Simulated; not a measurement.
# Single-point calculation of EuGdCu5Ni5 (part 1 of 2)

System: EuGdCu5Ni5 (24 atoms in the cell).
Method: DFT PBEsol, scalar-relativistic, plane waves, PAW, spin-polarised.

The structure derives from a Materials Project entry. It belongs to a series of runs on one base structure; here: search for the state of the open shells. Figures and captions count atoms from 1; the log counts them from 0 in places.

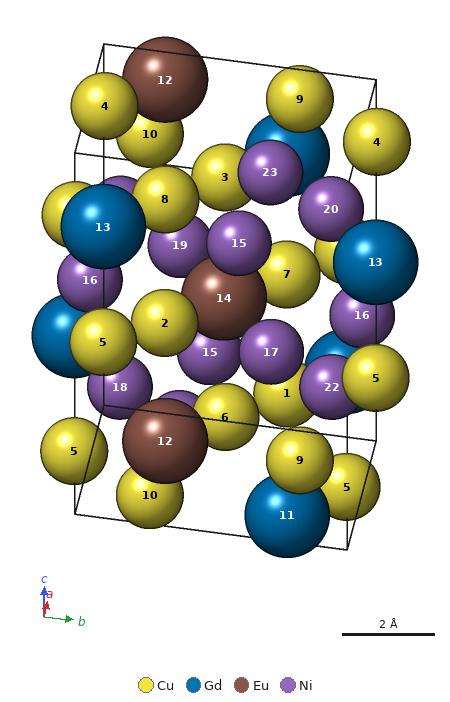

The input geometry (spheres-only view of the cell of the calculation, seen at an oblique angle; atoms are numbered from 1 in the order of the input). An atom can appear more than once, as a periodic image.

## The input
```yaml
crystal:
  lattice:
    - [3.9151320762, -4.9456243638, 0.0]
    - [3.9151320762, 4.9456243638, 0.0]
    - [0.0, 0.0, 8.5532546881]
  atoms:
    - { symbol: Cu, position: [0.2580454937, 0.7525771426, 0.3309306867] }
    - { symbol: Cu, position: [0.7419732995, 0.2509684139, 0.3305268581] }
    - { symbol: Cu, position: [0.4967470405, 0.4990071568, 0.831978751] }
    - { symbol: Cu, position: [-0.0031126318, 0.0030599353, 0.829382473] }
    - { symbol: Cu, position: [-0.0011687835, -0.0021803513, 0.1749516666] }
    - { symbol: Cu, position: [0.5006888383, 0.4997613188, 0.1676726283] }
    - { symbol: Cu, position: [0.247473694, 0.7513530508, 0.6634535325] }
    - { symbol: Cu, position: [0.7519622504, 0.2524111892, 0.6694006535] }
    - { symbol: Cu, position: [0.7464437544, 0.7468434645, -0.0021038251] }
    - { symbol: Cu, position: [0.2508192092, 0.2486884712, 0.0017512162] }
    - { symbol: Gd, position: [0.2453525514, 0.753860702, -0.0023502691], spin: 7.0 }
    - { symbol: Eu, position: [0.7542856967, 0.2514651092, 0.0001291237], spin: 6.0 }
    - { symbol: Gd, position: [-0.0020598392, -0.0016708561, 0.4950847691], spin: 7.0 }
    - { symbol: Eu, position: [0.4988418791, 0.494288492, 0.4981318552], spin: 6.0 }
    - { symbol: Ni, position: [-0.0044114796, 0.4963089166, 0.4987737795] }
    - { symbol: Ni, position: [0.503571477, 0.0016502507, 0.4974368967] }
    - { symbol: Ni, position: [0.8705142205, 0.6284487233, 0.2492576141] }
    - { symbol: Ni, position: [0.3741823849, 0.1257014774, 0.2521647754] }
    - { symbol: Ni, position: [0.1210253328, 0.3750275887, 0.7451180226] }
    - { symbol: Ni, position: [0.6168053989, 0.8755219765, 0.7454755412] }
    - { symbol: Ni, position: [0.1236361761, 0.3711598627, 0.2523023395] }
    - { symbol: Ni, position: [0.6258426019, 0.8779870281, 0.2502893553] }
    - { symbol: Ni, position: [0.8750158255, 0.6250163068, 0.7438638409] }
    - { symbol: Ni, position: [0.3780971712, 0.1281058637, 0.7448552138] }
basis:
  ecutwfc: 420
kpoints:
  mp_grid: { grid: [1, 1, 1], shift: [0.0, 0.0, 0.0] }
hamiltonian:
  xc: pbesol
scf:
  occupations: { method: gaussian, width: 0.05 }
output:
  forces: true
  stress: true
  eigenvalues: true
  populations: true
  hubbard: { sites: [{ species: Eu, l: f }, { species: Gd, l: f }] }
magnetization:
  spin_polarized: true
```

Run on 8 threads of Arm Neoverse V2, 24 GiB of memory available, shared host.

Run as:
```bash
dft run input.yaml --threads 8 --pin off --max-ram 14336MiB --backend cpu --events-out ev --progress --plain --runs-dir out
```

## Output
```
Warning: where an SCF of this run starts from atoms to list the orders of its open shells, Eu (sites 11, 13, from 0) starts with 6.32 μB on its 4f shell, in the place of the 6.00 μB that the deck gives it: an open f shell starts with all that it can hold by Hund's first rule. To start from spheres of the given moment, type scf.initial_density.shell_occupations: []
Gd: projections on atomic orbitals take those of the free atom [Kr 4d10] 4f7 5s2 5p6 5d1 6s2, of charge +0.00 (hamiltonian.pseudopotentials.projection_atoms); the dataset's partial waves leave at most 2.5e-4 of an orbital's norm unspanned inside its sphere
Eu: projections on atomic orbitals take those of the free atom [Kr 4d10] 4f7 5s2 5p6 5d0 6s2, of charge +0.00 (hamiltonian.pseudopotentials.projection_atoms); the dataset's partial waves leave at most 1.0e-3 of an orbital's norm unspanned inside its sphere
Engine: dft, aarch64-unknown-linux-gnu
Pseudopotentials: kind: paw
Pseudopotential: Cu, paw, valence charge 19, recommended cutoff 420 eV (normal), Cu.paw
Pseudopotential: Gd, paw, valence charge 18, recommended cutoff 420 eV (normal), Gd.paw
Pseudopotential: Eu, paw, valence charge 17, recommended cutoff 420 eV (normal), Eu.paw
Pseudopotential: Ni, paw, valence charge 18, recommended cutoff 420 eV (normal), Ni.paw
Functional definition: PBEsol
  exchange = pbesol_x
  correlation = pbesol_c
Crystal: 24 atoms, lattice volume = 331.229 Å³
Basis set: ecut = 420 eV, 6513 PW (Γ), exchange–correlation on 90×90×120 points (8 copies of the dense FFT grid, shifted against one another)
Bands: 280, of which v1, the nominal top of the filled ones, is band 220 counted from 1 (219 counted from 0)
Symmetry: 1 space group operations
Space group: P1 (ITA 1), of the structure as read, at distance tolerance 6.9e-5 Å
Magnetic group: BNS 1.1 (UNI 1), of the structure as read, at distance tolerance 6.9e-5 Å
k-points: 1
Non-local potential: Cu, projectors of the file, l = 0: 3, l = 1: 2, l = 2: 3, l = 3: 1
Non-local potential: Gd, projectors of the file, l = 0: 3, l = 1: 2, l = 2: 2, l = 3: 3
Non-local potential: Eu, projectors of the file, l = 0: 3, l = 1: 2, l = 2: 2, l = 3: 3
Non-local potential: Ni, projectors of the file, l = 0: 3, l = 1: 2, l = 2: 3, l = 3: 1
PAW form: soft (Blöchl's): semilocal exchange-correlation on the pseudo side does not see the compensation charge
PAW frozen core: Cu, regenerated for the run's functional, and the local potential with it (the file was generated under x = pbe(κ = 0.804, μ = 0.2195149727645171), c = pbe(β = 0.06672455060314922))
PAW frozen core: Gd, regenerated for the run's functional, and the local potential with it (the file was generated under x = pbe(κ = 0.804, μ = 0.2195149727645171), c = pbe(β = 0.06672455060314922))
PAW frozen core: Eu, regenerated for the run's functional, and the local potential with it (the file was generated under x = pbe(κ = 0.804, μ = 0.2195149727645171), c = pbe(β = 0.06672455060314922))
PAW frozen core: Ni, regenerated for the run's functional, and the local potential with it (the file was generated under x = pbe(κ = 0.804, μ = 0.2195149727645171), c = pbe(β = 0.06672455060314922))
PAW one-centre angular grid: Cu, 590 points (default); XC on 64 Gauss nodes
PAW one-centre angular grid: Gd, 590 points (default); XC on 64 Gauss nodes
PAW one-centre angular grid: Eu, 590 points (default); XC on 64 Gauss nodes
PAW one-centre angular grid: Ni, 590 points (default); XC on 64 Gauss nodes
Initial density: superposition of atomic densities (chi_scale 0.1, normalization cell, long waves kept (reshape's long-wave potential 0.01 eV rms))
Starting moments: Σ|m| = 26 μB on 4 of 24 sites
Initial wavefunctions: pseudopotential atomic-orbital guess
Functional: x = pbesol(κ = 0.804, μ = 0.12345679012345678), c = pbesol(β = 0.046)
SCF iter   1: F=—  HF=-159756.008117 eV  |F-HF|=—  |Δ(HF+E_count)|=         —  Δρ=2.55e-1 (↑2.55e-1 ↓2.45e-1)  dr2=7.07e2  dr2_m=4.83e-1  M=26.226 μB ∫|m|=28.031 μB  β_m=0.30  ethr=3.10e-3  ⟨swp⟩=5.0  Hψ=1725  notcnv=0  defer=15
Mixer restart at iter 1: flushing history
preconditioner: auto → Kerker (q_TF=auto, 2.861 Å⁻¹)  [metal: Δε(μ)=0.013 eV  Ē_g=7.554 eV  σ=0.050 eV  W_gap=0.15  n_scr=120 (ndim 8)  ℏωp=33.6 eV  f_vac=0.000  D(μ)=63.12/eV (n_scr^D=1120)]
spin=Collinear: Kerker preconditioning applied to the charge; magnetization (m = ρ↑ − ρ↓) channel mixes plain (no charge-response kernel on spin).
SCF iter   2: F=—  HF=-159746.187551 eV  |F-HF|=—  |Δ(HF+E_count)|=    9.82e0  Δρ=9.95e-2 (↑9.95e-2 ↓9.52e-2)  dr2=5.79e1  dr2_m=9.51e-1  M=25.896 μB ∫|m|=28.360 μB  β_m=0.26  ethr=3.10e-3  ⟨swp⟩=4.0  Hψ=1429  notcnv=0  defer=80
SCF iter   3: F=—  HF=-159720.896562 eV  |F-HF|=—  |Δ(HF+E_count)|=    2.53e1  Δρ=3.77e-2 (↑2.99e-2 ↓3.77e-2)  dr2=7.84e0  dr2_m=1.58e0  M=23.883 μB ∫|m|=29.716 μB  β_m=0.39  ethr=3.10e-3  ⟨swp⟩=3.0  Hψ=1157  notcnv=0  defer=80
SCF iter   4: F=—  HF=-159722.804952 eV  |F-HF|=—  |Δ(HF+E_count)|=    1.91e0  Δρ=3.16e-2 (↑3.16e-2 ↓2.92e-2)  dr2=1.62e1  dr2_m=1.79e-1  M=25.686 μB ∫|m|=28.505 μB  β_m=0.39  ethr=1.78e-3  ⟨swp⟩=3.0  Hψ=1142  notcnv=0  defer=82
SCF iter   5: F=—  HF=-159724.481651 eV  |F-HF|=—  |Δ(HF+E_count)|=    1.68e0  Δρ=2.08e-2 (↑2.03e-2 ↓2.08e-2)  dr2=6.53e0  dr2_m=1.04e-1  M=25.319 μB ∫|m|=28.928 μB  β_m=0.38  ethr=1.78e-3  ⟨swp⟩=3.0  Hψ=892  notcnv=0  defer=82
SCF iter   6: F=—  HF=-159725.273458 eV  |F-HF|=—  |Δ(HF+E_count)|=   7.92e-1  Δρ=1.10e-2 (↑1.08e-2 ↓1.10e-2)  dr2=2.47e0  dr2_m=5.43e-2  M=25.714 μB ∫|m|=28.853 μB  β_m=0.52  ethr=1.49e-3  ⟨swp⟩=2.5  Hψ=769  notcnv=0  defer=79
SCF iter   7: F=—  HF=-159725.700768 eV  |F-HF|=—  |Δ(HF+E_count)|=   4.27e-1  Δρ=1.37e-2 (↑1.24e-2 ↓1.37e-2)  dr2=1.53e0  dr2_m=4.67e-2  M=25.886 μB ∫|m|=29.324 μB  β_m=0.56  ethr=5.62e-4  ⟨swp⟩=2.5  Hψ=901  notcnv=0  defer=80
SCF iter   8: F=—  HF=-159725.749456 eV  |F-HF|=—  |Δ(HF+E_count)|=   4.87e-2  Δρ=1.05e-2 (↑1.05e-2 ↓9.94e-3)  dr2=1.04e0  dr2_m=1.06e-2  M=25.936 μB ∫|m|=29.347 μB  β_m=0.48  ethr=3.48e-4  ⟨swp⟩=3.0  Hψ=913  notcnv=0  defer=80
SCF iter   9: F=—  HF=-159725.655595 eV  |F-HF|=—  |Δ(HF+E_count)|=   9.39e-2  Δρ=3.12e-3 (↑3.12e-3 ↓2.79e-3)  dr2=8.03e-2  dr2_m=7.65e-3  M=25.937 μB ∫|m|=29.420 μB  β_m=0.57  ethr=2.37e-4  ⟨swp⟩=2.5  Hψ=860  notcnv=0  defer=80
SCF iter  10: F=—  HF=-159725.676158 eV  |F-HF|=—  |Δ(HF+E_count)|=   2.06e-2  Δρ=3.46e-3 (↑3.46e-3 ↓2.20e-3)  dr2=7.88e-2  dr2_m=3.13e-3  M=25.982 μB ∫|m|=29.516 μB  β_m=0.57  ethr=1.82e-5  ⟨swp⟩=2.0  Hψ=1033  notcnv=0  defer=80
SCF iter  11: F=—  HF=-159725.680390 eV  |F-HF|=—  |Δ(HF+E_count)|=   4.23e-3  Δρ=2.34e-3 (↑2.16e-3 ↓2.34e-3)  dr2=4.81e-2  dr2_m=1.56e-3  M=25.993 μB ∫|m|=29.520 μB  β_m=0.58  ethr=1.79e-5  ⟨swp⟩=2.0  Hψ=1022  notcnv=0  defer=80
SCF iter  12: F=—  HF=-159725.683484 eV  |F-HF|=—  |Δ(HF+E_count)|=   3.09e-3  Δρ=1.09e-3 (↑1.09e-3 ↓1.06e-3)  dr2=1.23e-2  dr2_m=1.08e-4  M=26.002 μB ∫|m|=29.549 μB  β_m=0.56  ethr=1.09e-5  ⟨swp⟩=2.0  Hψ=860  notcnv=0  defer=80
SCF iter  13: F=—  HF=-159725.683014 eV  |F-HF|=—  |Δ(HF+E_count)|=   4.69e-4  Δρ=8.69e-4 (↑8.69e-4 ↓7.81e-4)  dr2=8.60e-3  dr2_m=1.07e-4  M=26.004 μB ∫|m|=29.556 μB  β_m=0.54  ethr=2.80e-6  ⟨swp⟩=2.0  Hψ=957  notcnv=0  defer=80
SCF iter  14: F=—  HF=-159725.683004 eV  |F-HF|=—  |Δ(HF+E_count)|=   1.08e-5  Δρ=6.37e-4 (↑6.37e-4 ↓5.47e-4)  dr2=4.54e-3  dr2_m=7.76e-5  M=26.004 μB ∫|m|=29.558 μB  β_m=0.44  ethr=1.95e-6  ⟨swp⟩=2.0  Hψ=896  notcnv=0  defer=80
SCF iter  15: F=—  HF=-159725.682465 eV  |F-HF|=—  |Δ(HF+E_count)|=   5.38e-4  Δρ=3.52e-4 (↑2.53e-4 ↓3.52e-4)  dr2=1.10e-3  dr2_m=5.66e-5  M=26.006 μB ∫|m|=29.564 μB  β_m=0.48  ethr=1.03e-6  ⟨swp⟩=2.0  Hψ=836  notcnv=0  defer=80
SCF iter  16: F=—  HF=-159725.682446 eV  |F-HF|=—  |Δ(HF+E_count)|=   1.94e-5  Δρ=3.12e-4 (↑2.84e-4 ↓3.12e-4)  dr2=6.04e-4  dr2_m=5.81e-5  M=26.005 μB ∫|m|=29.561 μB  β_m=0.53  ethr=2.50e-7  ⟨swp⟩=2.0  Hψ=915  notcnv=0  defer=80
SCF iter  17: F=—  HF=-159725.682419 eV  |F-HF|=—  |Δ(HF+E_count)|=   2.68e-5  Δρ=1.55e-4 (↑1.55e-4 ↓1.37e-4)  dr2=1.70e-4  dr2_m=1.29e-5  M=26.004 μB ∫|m|=29.560 μB  β_m=0.50  ethr=1.37e-7  ⟨swp⟩=2.0  Hψ=996  notcnv=0  defer=80
SCF iter  18: F=—  HF=-159725.682433 eV  |F-HF|=—  |Δ(HF+E_count)|=   1.35e-5  Δρ=1.51e-4 (↑1.47e-4 ↓1.51e-4)  dr2=2.12e-4  dr2_m=4.09e-6  M=26.004 μB ∫|m|=29.559 μB  β_m=0.41  ethr=3.86e-8  ⟨swp⟩=2.0  Hψ=1001  notcnv=0  defer=80
SCF iter  19: F=—  HF=-159725.682424 eV  |F-HF|=—  |Δ(HF+E_count)|=   8.43e-6  Δρ=1.09e-4 (↑9.44e-5 ↓1.09e-4)  dr2=1.05e-4  dr2_m=2.31e-6  M=26.004 μB ∫|m|=29.560 μB  β_m=0.48  ethr=3.86e-8  ⟨swp⟩=2.0  Hψ=597  notcnv=0  defer=80
SCF iter  20: F=—  HF=-159725.682425 eV  |F-HF|=—  |Δ(HF+E_count)|=   3.17e-7  Δρ=7.36e-5 (↑7.36e-5 ↓5.62e-5)  dr2=4.02e-5  dr2_m=1.23e-6  M=26.004 μB ∫|m|=29.560 μB  β_m=0.44  ethr=2.38e-8  ⟨swp⟩=2.0  Hψ=746  notcnv=0  defer=80
SCF iter  21: F=—  HF=-159725.682832 eV  |F-HF|=—  |Δ(HF+E_count)|=   4.08e-4  Δρ=3.23e-5 (↑3.23e-5 ↓2.86e-5)  dr2=7.61e-6  dr2_m=3.19e-7  M=26.004 μB ∫|m|=29.561 μB  β_m=0.44  ethr=9.14e-9  ⟨swp⟩=2.0  Hψ=986  notcnv=0  defer=80
SCF iter  22: F=—  HF=-159779.121672 eV  |F-HF|=—  |Δ(HF+E_count)|=         —  Δρ=4.64e-1 (↑4.64e-1 ↓4.51e-1)  dr2=4.31e-1  dr2_m=6.35e2  M=0.300 μB ∫|m|=28.739 μB  β_m=1.00  ethr=1.73e-9  ⟨swp⟩=2.5  Hψ=966  notcnv=0  defer=80
Mixer restart at iter 22: flushing history
SCF iter  23: F=—  HF=-159726.802454 eV  |F-HF|=—  |Δ(HF+E_count)|=    5.23e1  Δρ=3.44e-2 (↑7.12e-3 ↓3.44e-2)  dr2=2.30e0  dr2_m=1.22e0  M=-0.608 μB ∫|m|=29.457 μB  β_m=0.44  ethr=1.14e-5  ⟨swp⟩=4.5  Hψ=1769  notcnv=0  defer=80
SCF iter  24: F=—  HF=-159725.514990 eV  |F-HF|=—  |Δ(HF+E_count)|=    1.29e0  Δρ=5.74e-3 (↑5.74e-3 ↓4.68e-3)  dr2=8.57e-2  dr2_m=5.19e-2  M=-0.079 μB ∫|m|=29.301 μB  β_m=0.43  ethr=1.14e-5  ⟨swp⟩=4.0  Hψ=1435  notcnv=0  defer=86
SCF iter  25: F=—  HF=-159725.519815 eV  |F-HF|=—  |Δ(HF+E_count)|=   4.83e-3  Δρ=4.54e-3 (↑3.74e-3 ↓4.54e-3)  dr2=8.03e-2  dr2_m=2.52e-2  M=-0.218 μB ∫|m|=29.336 μB  β_m=0.45  ethr=1.14e-5  ⟨swp⟩=2.5  Hψ=1060  notcnv=0  defer=88
SCF iter  26: F=—  HF=-159725.516446 eV  |F-HF|=—  |Δ(HF+E_count)|=   3.37e-3  Δρ=2.77e-3 (↑2.64e-3 ↓2.77e-3)  dr2=2.71e-2  dr2_m=1.26e-2  M=-0.136 μB ∫|m|=29.345 μB  β_m=0.47  ethr=1.14e-5  ⟨swp⟩=2.0  Hψ=1018  notcnv=0  defer=88
SCF iter  27: F=—  HF=-159725.516951 eV  |F-HF|=—  |Δ(HF+E_count)|=   5.05e-4  Δρ=1.85e-3 (↑1.85e-3 ↓1.32e-3)  dr2=1.21e-2  dr2_m=3.74e-3  M=-0.160 μB ∫|m|=29.353 μB  β_m=0.49  ethr=6.16e-6  ⟨swp⟩=2.0  Hψ=737  notcnv=0  defer=88
SCF iter  28: F=—  HF=-159725.517310 eV  |F-HF|=—  |Δ(HF+E_count)|=         —  Δρ=7.44e-4 (↑6.80e-4 ↓7.44e-4)  dr2=2.83e-3  dr2_m=8.93e-4  M=-0.168 μB ∫|m|=29.356 μB  ethr=2.76e-6  ⟨swp⟩=2.0  Hψ=780  notcnv=0  defer=88
Mixer restart at iter 28: flushing history
SCF iter  29: F=—  HF=-159725.682833 eV  |F-HF|=—  |Δ(HF+E_count)|=         —  Δρ=2.71e-5 (↑2.71e-5 ↓1.68e-5)  dr2=6.79e-6  dr2_m=3.38e-7  M=26.004 μB ∫|m|=29.560 μB  β_m=0.49  ethr=1.73e-9  ⟨swp⟩=3.0  Hψ=1458  notcnv=0  defer=80
SCF iter  30: F=—  HF=-159725.682834 eV  |F-HF|=—  |Δ(HF+E_count)|=   4.68e-7  Δρ=1.83e-5 (↑1.67e-5 ↓1.83e-5)  dr2=2.62e-6  dr2_m=7.31e-8  M=26.004 μB ∫|m|=29.560 μB  β_m=0.43  ethr=1.54e-9  ⟨swp⟩=2.0  Hψ=919  notcnv=0  defer=80
SCF iter  31: F=—  HF=-159725.682834 eV  |F-HF|=—  |Δ(HF+E_count)|=   2.19e-7  Δρ=9.03e-6 (↑9.03e-6 ↓8.37e-6)  dr2=1.03e-6  dr2_m=3.68e-8  M=26.004 μB ∫|m|=29.560 μB  β_m=0.51  ethr=5.96e-10  ⟨swp⟩=2.0  Hψ=987  notcnv=0  defer=80
SCF iter  32: F=—  HF=-159725.682834 eV  |F-HF|=—  |Δ(HF+E_count)|=   2.31e-7  Δρ=9.63e-6 (↑9.63e-6 ↓7.51e-6)  dr2=7.30e-7  dr2_m=5.85e-8  M=26.004 μB ∫|m|=29.560 μB  β_m=0.45  ethr=2.34e-10  ⟨swp⟩=2.0  Hψ=997  notcnv=0  defer=80
SCF iter  33: F=—  HF=-159725.682834 eV  |F-HF|=—  |Δ(HF+E_count)|=   5.15e-8  Δρ=6.78e-6 (↑5.01e-6 ↓6.78e-6)  dr2=1.96e-7  dr2_m=5.58e-8  M=26.004 μB ∫|m|=29.560 μB  β_m=0.62  ethr=1.66e-10  ⟨swp⟩=2.0  Hψ=878  notcnv=0  defer=80
SCF iter  34: F=—  HF=-159725.682834 eV  |F-HF|=—  |Δ(HF+E_count)|=   3.40e-8  Δρ=4.21e-6 (↑4.21e-6 ↓2.88e-6)  dr2=7.23e-8  dr2_m=1.98e-8  M=26.004 μB ∫|m|=29.560 μB  β_m=0.67  ethr=4.45e-11  ⟨swp⟩=2.0  Hψ=917  notcnv=0  defer=80
SCF iter  35: F=—  HF=-159725.682834 eV  |F-HF|=—  |Δ(HF+E_count)|=   4.60e-9  Δρ=3.34e-6 (↑3.05e-6 ↓3.34e-6)  dr2=5.84e-8  dr2_m=1.02e-8  M=26.004 μB ∫|m|=29.559 μB  β_m=0.81  ethr=1.64e-11  ⟨swp⟩=2.0  Hψ=994  notcnv=0  defer=80
SCF iter  36: F=—  HF=-159725.682834 eV  |F-HF|=—  |Δ(HF+E_count)|=   8.12e-9  Δρ=2.87e-6 (↑2.87e-6 ↓2.57e-6)  dr2=4.95e-8  dr2_m=5.43e-9  M=26.004 μB ∫|m|=29.559 μB  β_m=0.68  ethr=1.33e-11  ⟨swp⟩=2.0  Hψ=988  notcnv=0  defer=80
SCF iter  37: F=-159725.682834 eV  HF=-159725.682834 eV  |F-HF|=3.37e-8  |Δ(HF+E_count)|=   1.09e-8  Δρ=2.10e-6 (↑2.10e-6 ↓1.60e-6)  dr2=3.15e-8  dr2_m=2.01e-9  M=26.004 μB ∫|m|=29.559 μB  ethr=1.13e-11  ⟨swp⟩=10.0  Hψ=2906  notcnv=0
SCF 1 converged in 37 iterations: F = -159725.682834 eV  dr2 = 3.15e-8
  greatest PAW one-centre occupation: 1.001 electrons in one spin orbital (limit 2), on the Ni atom at site 15 (counted from 0), in its partial waves of l = 1
SCF converged after 37 iterations
Magnetization: 26.0036 μB (233.0018 up, 206.9982 down)
Absolute magnetization: 29.6084 μB (∫|ρ↑−ρ↓|, with the PAW one-centre terms)
Spin contamination: 1.7329 ħ² per cell (⟨S²⟩ above its minimum at these occupations)
Per-site moments (μB) at R_I (Å): [(-0.02899976431128138, 0.9797559120533991), (-0.025785961560110943, 0.977395832936056), (-0.026214858011365496, 0.9921668349881765), (-0.02952791780112446, 0.9929463434702617), (-0.028036007706475536, 0.9780592342405314), (-0.027956604747113464, 0.9864265466908958), (-0.028471956095944963, 0.9844313086171274), (-0.02697405562897067, 0.9770735100404926), (-0.03580833591701077, 0.9941480652231416), (-0.03504548127181535, 0.9986077567182104), (6.896122367652291, 1.1761102072748288), (6.515161883003028, 1.166147780129346), (6.883881198877146, 1.1295030153600392), (6.482629105733208, 1.1552226371328465), (-0.11457320810309361, 0.9911259583181176), (-0.11464037543314871, 0.983721281975201), (-0.13632079195292032, 0.9780592342405314), (-0.15204622010753033, 0.977395832936056), (-0.138818937230129, 0.9770735100404926), (-0.14395430433836393, 0.9844313086171274), (-0.140512994585189, 0.9893329072607645), (-0.15113104282051462, 0.9797559120533991), (-0.13910692332594676, 0.9843700745435959), (-0.14503694919358032, 0.9886163276569986)]
Free energy (F): -159725.682834 eV
Harris-Foulkes:  -159725.682834 eV  (|F-HF|=3.37e-8)
Internal energy: -159725.657880 eV  (E = F + TS)
E sigma→0 (E₀):  -159725.670357 eV
Entropy (-TS):   -0.024954 eV (-1.040 meV/atom)
Fermi energy:    16.617482 eV
```

Cost: the PBEsol single point behind this (24 atoms in its input) took 15 s of wall time on 8 threads of Arm Neoverse V2. The machine was shared, so the time is rough. The program was a development build.
